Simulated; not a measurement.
# H_Br in Li6MgBr8 (Fm-3m), charge −1, part 2 of 3

Aim: the structure, spin and electronic states of H_Br in Li6MgBr8 (Fm-3m) with charge −1. The model is a cell of 60 host atoms with 1 Br taken out and 1 H put in.

Plane-wave PAW DFT, PBEsol; relaxation and single points of a defect supercell at fixed charge in a uniform background.

So far: Set-up; Geometry, PBEsol.

**2. Geometry, PBEsol (continued)**

Level of this step: plane-wave PAW DFT, PBEsol; relaxation of all atoms of a defect supercell at fixed charge in a uniform background.

The steps of the relaxation:

```csv
step,energy less that of the first step (eV),largest force component (eV/Å)
1,0.0000,0.6657
2,-0.4097,0.6150
3,-0.6236,0.3983
4,-0.6460,0.6554
5,-0.6848,0.1069
6,-0.7002,0.0941
7,-0.7501,0.1274
8,-0.8286,0.1778
9,-0.8840,0.1457
10,-0.9034,0.0669
11,-0.9078,0.0205
12,-0.9086,0.0094
```

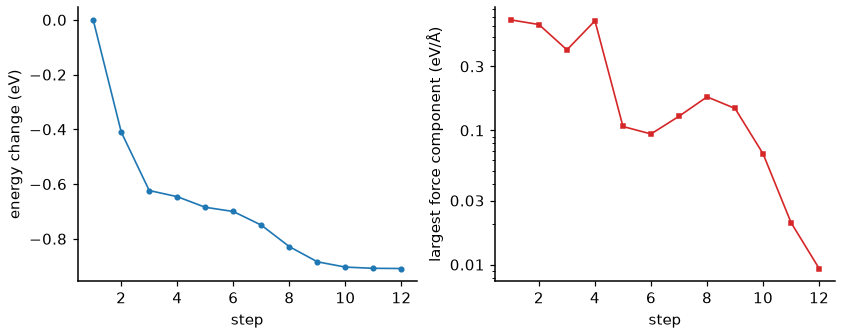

Energy and largest force along the relaxation.

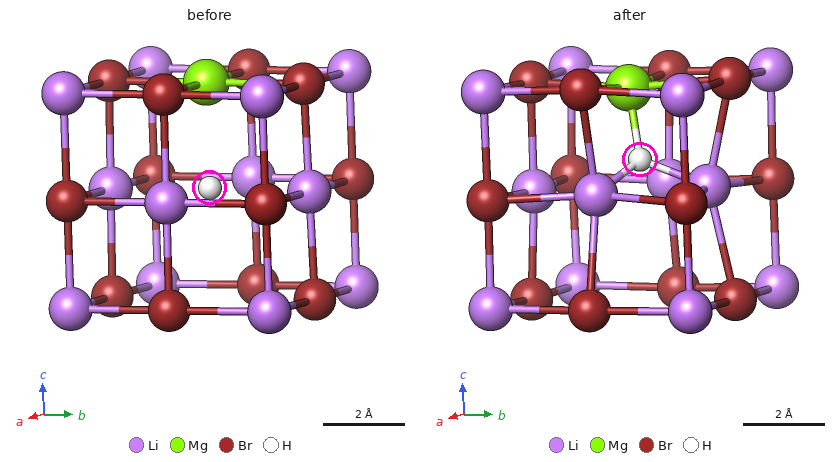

Before and after: the atoms that start within 5 Å of the centre. H52, which moves most, is ringed if it is among them.

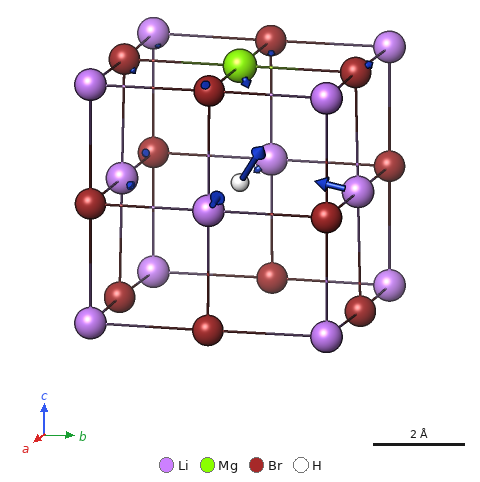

Displacements in the relaxation from the typed sites near the centre, exaggerated, the mean shift taken out; the longest in the cell stands for 1.07 Å.

The atoms that moved most (Å, from the sites as typed, ahead of the random displacement, the mean shift of all atoms taken out):

```csv
atom,dx,dy,dz,length
H52,0.534,0.530,0.755,1.066
Li12,0.016,-0.584,0.113,0.595
Li16,-0.576,0.017,0.116,0.588
Mg28,0.104,0.103,-0.172,0.226
Li2,0.060,-0.124,-0.098,0.169
Br48,0.140,0.000,0.091,0.167
Li7,-0.123,0.056,-0.096,0.166
Br40,0.000,0.138,0.088,0.163
```

The largest force component ends at 0.0094 eV/Å, within the tolerance of 0.02 eV/Å. The energy fell by 0.91 eV, counted from the randomly displaced start.

Neighbours of H52 at the end:

```csv
atom,distance (Å)
Li12,1.817
Li16,1.820
Mg28,1.833
Br40,3.061
Br48,3.062
Br36,3.169
Li2,3.376
Li7,3.376
```

**3. Single point on the relaxed structure**

Defect states can disperse in a cell of this size, so the energy is taken again at a 2×2×2 shifted mesh, on the relaxed structure. This run also reports how far each state near the gap is spread, and the spin density at the nuclei.

The sampling is now a 2×2×2 shifted mesh.

File qm1_M1.point/input.yaml:

```yaml
crystal:
  checkpoint: "../qm1_M1.relax.run"
  host: checkpoint
total_charge: -1
basis:
  ecutwfc: 420
  xc_grid: 2
hamiltonian:
  xc: pbesol
kpoints:
  mp_grid: { grid: [2, 2, 2], shift: [0.5, 0.5, 0.5] }
magnetization:
  spin_polarized: true
  initial_magnetization: 1
  spin_locking: { lock_magnetization: hard }
scf:
  occupations: { method: fermi_dirac, width: 0.01 }
  max_iter: 80
output:
  forces: true
  eigenvalues: true
  charged_corrections:
    epsilon: 3.52
    static_epsilon: 11.03
    defect_position: [0.5, 0.5, 0.755052]
  eigenstates: { localisation: true }
  populations: true
  efg: {}
  band_densities: [{ bands: [v1, v1] }, { bands: [c1, c1] }]
  write_density: true
  write_potential: true
  volumetric_format: npy
checkpoint:
  read: "../qm1_M1.relax.run"
  write: "../qm1_M1.point.run"
  compress: false
  write_wavefunctions: false
  write_every: 100000
```

Started as:

```console
$ dft run input.yaml --threads 4 --pin off --max-ram 7536MiB --backend cpu --events-out ev --progress --plain --runs-dir out
```

Numbers of over 12 decimals in the logs are rounded to 6 here.

What it wrote:

```text
[...]
crystal.checkpoint: the structure is that of <dir>, a `relax` run, at its step 12: its result, under pbesol at a charge of -1 e; 60 atoms read, 0 with a starting moment; crystal.structure_sha256 for this input is
[...]
Crystal: 60 atoms, lattice volume = 1276.281 Å³
Basis set: ecut = 420 eV, 24885 PW (Γ), exchange–correlation on 150×150×150 points (8 copies of the dense FFT grid, shifted against one another)
Bands: 226, of which v1, the nominal top of the filled ones, is band 166 counted from 1 (165 counted from 0)
Symmetry: 1 space group operations
[...]
k-points: 4 of 8 (time reversal used)
[...]
Starting moments: Σ|m| = 1 μB on 60 of 60 sites; this step starts from the density that it was given
[...]
iter 1 solved again at ethr=1.44e-6 eV; its pass at ethr=3.10e-3 eV (dr2=4.76e-3 eV) is discarded
[...]
SCF iter   7: F=-97449.370361 eV  HF=-97449.370361 eV  |F-HF|=1.35e-9  |Δ(HF+E_count)|=   2.60e-8  Δρ=1.78e-7 (↑1.78e-7 ↓1.59e-7)  dr2=2.51e-9  dr2_m=5.92e-11  M=1.000 μB ∫|m|=1.031 μB  ethr=1.02e-11  ⟨swp⟩=8.5  Hψ=9851  notcnv=0
SCF 1 converged in 7 iterations: F = -97449.370361 eV  dr2 = 2.51e-9
[...]
SCF converged after 7 iterations
Stability checked in part: among states of this total moment the steps that led to this state did not find it unstable. No probe was made; neither looks for a lower state of another moment (fixed_total_moment; see scf.lower_state_search)
Magnetization: 1.0000 μB (166.0000 up, 165.0000 down)
Absolute magnetization: 1.0330 μB (∫|ρ↑−ρ↓|, with the PAW one-centre terms)
[...]
Per-site moments (μB) at R_I (Å): [(0.00085544, 1.113258), (0.048468, 1.104741), (0.00181045, 1.096648), [... 57 left out ...]
Free energy (F): -97449.370361 eV
[...]
Internal energy: -97449.370361 eV  (E = F + TS)
E sigma→0 (E₀):  -97449.370361 eV
Fermi energy:    7.214795 (↑ 7.232314, ↓ 4.923823) eV
[...]
--- Forces (eV/Å), atoms counted from 1 ---
  atom   1  Li    -0.00198032     0.00047783     0.00212862
  atom   2  Li     0.00808526    -0.00402334    -0.00355654
  [... 4 atoms left out ...]
  atom   7  Li    -0.00485649     0.01107488    -0.00497934
  [... 4 atoms left out ...]
  atom  12  Li    -0.00688032    -0.00497683    -0.00884323
  [... 3 atoms left out ...]
  atom  16  Li    -0.00646468    -0.00540381    -0.00646204
  [... 11 atoms left out ...]
  atom  28  Mg    -0.00254448    -0.00222755     0.00859068
  [... 1 atom left out ...]
  atom  30  Br    -0.00191329     0.01167944     0.00783432
  atom  31  Br     0.00861661    -0.00241011     0.00984502
  [... 10 atoms left out ...]
  atom  42  Br     0.01260066     0.01487831     0.01130330
  [... 9 atoms left out ...]
  atom  52  H      0.00789066    -0.00081968     0.03553509
  [... 6 atoms left out ...]
  atom  59  Br     0.01516952     0.01051703     0.00786288
  [... 1 atom left out ...]
  max |Σ_I F_I| component: 2.91e-5 eV/Å
--- PAW observables at the nuclei: V_zz in 10²¹ V/m², potentials from the cell's mean, atoms counted from 1 ---
  [... 2 lines on atoms farther from the defect left out ...]
  atom   2  Li V_zz =    -0.071214   η = 0.3022   by run symmetry: allowed
            electrostatic potential = -165.967508 V   contact ρ = 92.876355 e/Å³   contact ρ_s (e/Å³): all electrons +0.195950, valence +0.190147
  [... 8 lines on atoms farther from the defect left out ...]
  atom   7  Li V_zz =    -0.071324   η = 0.2973   by run symmetry: allowed
[...]
atom  12  Li V_zz =    -0.139060   η = 0.3281   by run symmetry: allowed
[...]
atom  16  Li V_zz =    -0.138377   η = 0.3193   by run symmetry: allowed
[...]
atom  28  Mg V_zz =    -1.606794   η = 0.0149   by run symmetry: allowed
[...]
atom  30  Br V_zz =    -3.205163   η = 0.8126   by run symmetry: allowed
[...]
atom  31  Br V_zz =    -3.180512   η = 0.8151   by run symmetry: allowed
[...]
atom  42  Br V_zz =    -3.012717   η = 0.8871   by run symmetry: allowed
[...]
atom  52  H  V_zz =    -0.536354   η = 0.7997   by run symmetry: allowed
[...]
atom  59  Br V_zz =    -3.025393   η = 0.8879   by run symmetry: allowed
[...]
--- Charged-cell corrections in eV (Makov–Payne, q = -1.000 e, ε = 3.520 of the electrons, 11.030 with the ions) ---
[...]
E_corr1          = +0.535018  (monopole, q²α_M/2εL)
  F Makov-Payne    = n/a  (the rows are of the electrons' constant alone; dft place-levels tells what screens the charge)
[...]
--- Band table (eV; the first three rows and the last of 8) ---
[...]
[... further k-points left out ...]
--- Löwdin populations: 60 sites ---
  site symbol       q [e]    m [muB]
     0     Li      2.4032     0.0034
     1     Li      2.5082     0.1634
  [... 4 atoms left out ...]
     6     Li      2.5071     0.1619
  [... 4 atoms left out ...]
    11     Li      2.3848     0.0253
  [... 3 atoms left out ...]
    15     Li      2.3842     0.0241
  [... 11 atoms left out ...]
    27     Mg      8.5752     0.0080
  [... 1 atom left out ...]
    29     Br      7.5527     0.0081
    30     Br      7.5526     0.0079
  [... 10 atoms left out ...]
    41     Br      7.5666     0.0070
  [... 9 atoms left out ...]
    51      H      1.6187     0.0175
  [... 6 atoms left out ...]
    58     Br      7.5665     0.0069
  [... 1 atom left out ...]
  spilling = 0.008351 (of n_electrons = 331.000000)
--- Band densities, each state counted as filled ---
  window                                       electrons  max residual (eV)  cut levels
  bands: [v1, v1]                    1.000000 + 1.000000             4.4e-4           0
  bands: [c1, c1]                    1.000000 + 1.000000             4.7e-4           0
```

Wall time 4.2 min (4 threads of Arm Neoverse V1, shared host); peak memory 5.4 GiB; 16 min of CPU time.

Under PBEsol at a 2×2×2 shifted mesh the largest force component on this structure is 0.04 eV/Å.

States next to the filling edge at the first k-point, on the run's own zero (eigenstates.tsv). The participation number counts the atoms that a state is spread over, of 60; bands count from 0.

```csv
spin,band,energy (eV),occupation,participation,largest share on,share
down,159,2.001,1.00,24.2,Br53,0.10
down,160,2.007,1.00,27.1,Br53,0.08
down,161,2.079,1.00,29.9,Br54,0.05
down,162,2.162,1.00,24.1,Br56,0.10
down,163,2.171,1.00,21.5,Br54,0.11
down,164,2.444,1.00,4.3,H52,0.45
down,165,7.382,0.00,38.8,Mg26,0.06
down,166,7.797,0.00,43.5,Mg25,0.05
down,167,7.972,0.00,34.1,Mg28,0.10
down,168,8.085,0.00,41.5,Mg26,0.06
down,169,8.199,0.00,52.2,Li2,0.04
up,160,2.003,1.00,26.9,Br53,0.08
up,161,2.076,1.00,29.9,Br54,0.05
up,162,2.158,1.00,24.1,Br56,0.10
up,163,2.167,1.00,21.5,Br54,0.11
up,164,2.364,1.00,4.9,H52,0.41
up,165,6.909,1.00,13.4,Li2,0.15
up,166,7.615,0.00,32.7,Mg25,0.09
up,167,7.884,0.00,28.6,Mg28,0.11
up,168,7.987,0.00,54.5,Mg28,0.03
up,169,8.087,0.00,25.4,H52,0.08
up,170,8.105,0.00,53.7,Mg27,0.04
```

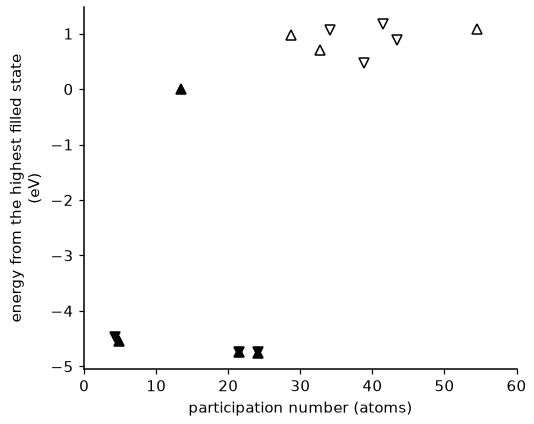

States next to the filling edge at the first k-point: energy against spread. Filled marks are occupied, open marks empty; triangles up and down are the spins.

Under PBEsol at the first k-point of a 2×2×2 shifted mesh, the highest filled state is spin up, spread over 13 of 60 atoms, and the lowest empty one, 0.47 eV above it, is spin down, spread over 39 of 60 atoms.

Löwdin populations of the atoms near the centre, and their excess over far atoms of the same element, which can also hold differences between inequivalent host sites (the log counts sites from 0):

```csv
atom,distance from the centre (Å),electrons,excess
H52,1.07,1.619,-
Li12,2.13,2.385,-0.018
Li16,2.14,2.384,-0.019
Mg28,2.49,8.575,-0.011
Li2,2.66,2.508,0.105
Li7,2.66,2.507,0.104
Br42,3.65,7.567,0.005
Br59,3.65,7.567,0.005
```

The largest moments in the atoms' spheres: Li2 0.05, Li7 0.05, H52 0.02, Mg26 0.01, Mg27 0.01, Br33 0.01 μB.

Contact couplings A = (2/3) μ0 ge μB gN μN ρs / (2S h), for each element's most abundant magnetic isotope:

```csv
atom,isotope,distance from the centre (Å),contact spin density (e/Å³),A (MHz)
Br46,79Br,3.95,1.82,303.2
Br39,79Br,3.95,1.81,301.8
Br33,79Br,3.97,1.77,295.5
Br60,79Br,3.89,0.951,158.3
Br44,79Br,3.89,0.942,156.8
Br30,79Br,3.78,0.874,145.6
Br49,79Br,7.62,0.856,142.6
Br31,79Br,3.78,0.855,142.4
Br50,79Br,7.66,0.762,126.8
Br51,79Br,7.66,0.762,126.8
```

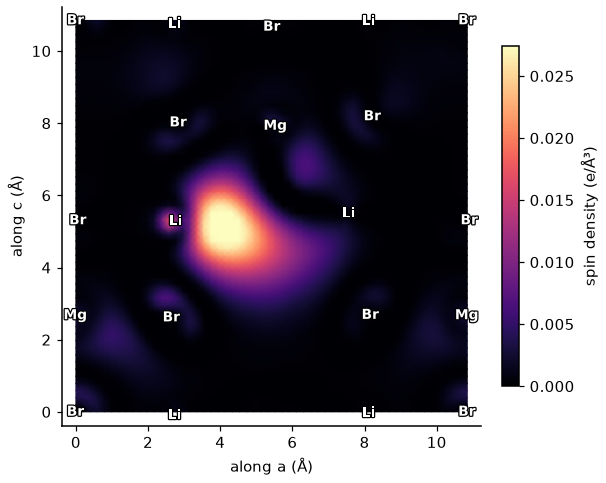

Spin density in the ac plane at fractional y = 0.500, through the centre, with atoms of Li and Mg and Br within 0.45 Å of it.

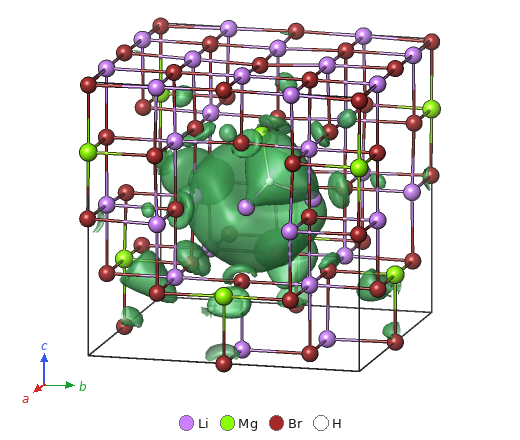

Surface of spin density = 0.0019 e/Å³, which holds about 70 % of the integral of its size.

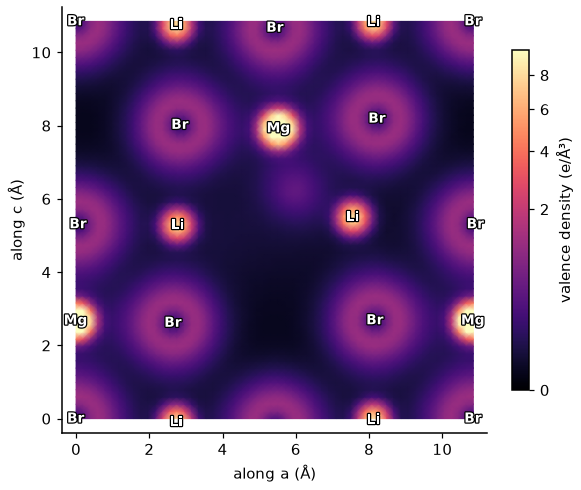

Valence density in the ac plane at fractional y = 0.500, through the centre, with atoms of Li and Mg and Br within 0.45 Å of it. It is the smooth field of the valence electrons, not physical close to the nuclei. The colour scale is stretched toward low values.

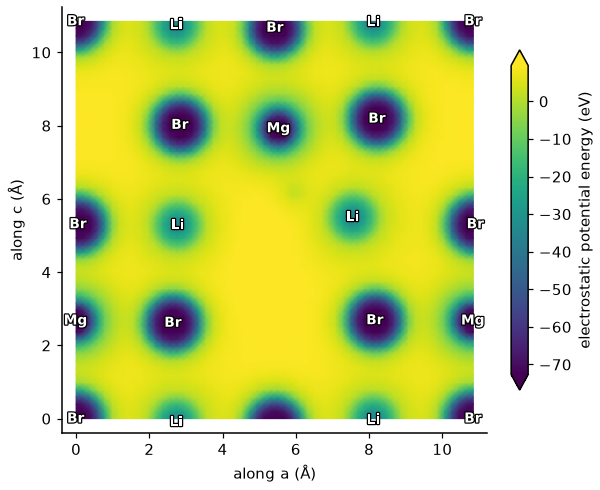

Electrostatic potential energy in the ac plane at fractional y = 0.500, through the centre, with atoms of Li and Mg and Br within 0.45 Å of it. With pseudopotentials it is smooth inside the atoms' cores, unlike the true potential.

(Continued in part 3 of 3.)

[Logs are printed without paths, hosts, clocks, repeated set-up lines and the standing remarks that a program may print on its own settings, such as how far it seeks lower states.]

[Hosts, paths, dates, database ids (printed as entryN), source tags and the programs' standing remarks are cut or masked in the printed files.]

[A defect's name tells the site on which it was built; relaxed atoms can leave that site.]

[For some hosts the program warned that the k-mesh of the response run may be too coarse for force constants and the static dielectric constant; such warnings are not shown here.]
